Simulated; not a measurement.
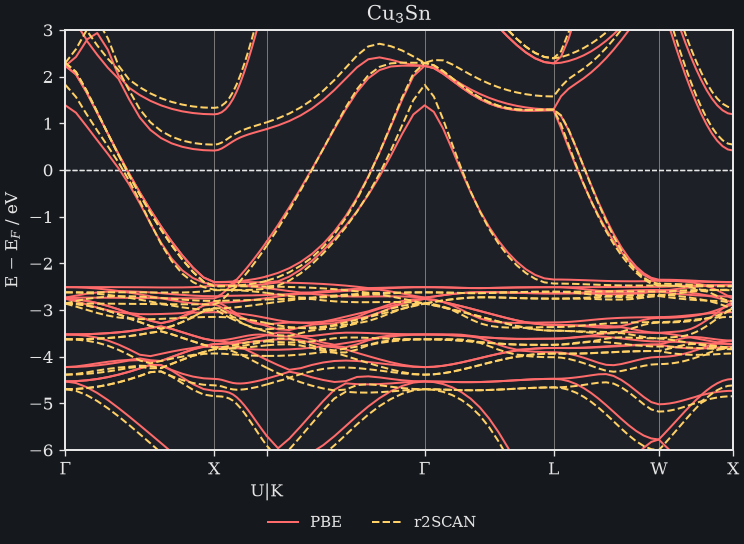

Band structures of Cu₃Sn, space group Fm-3m, 4 atoms in the cell, by two methods on the same cell. Each is counted from its own Fermi level.

How do the methods compare?

Both give a metal. The 4 bands that come within 1 eV of the Fermi level differ by 0.11 eV on average and by 0.44 eV at most (at Γ).

Settings. PBE: DFT PBE, scalar-relativistic, plane waves, PAW, no spin polarisation, 14×14×14 k mesh, 420 eV cutoff. r2SCAN: DFT r2SCAN, scalar-relativistic, plane waves, PAW, no spin polarisation, 14×14×14 k mesh, 500 eV cutoff, Gaussian smearing of 0.1 eV.

Of two timed runs behind this (inputs of 4 atoms), the shorter took 36 s of wall time and the longer 56 s, on one thread of Intel Xeon 6975P-C (Granite Rapids). The hosts were shared with other jobs. The program was a development build.
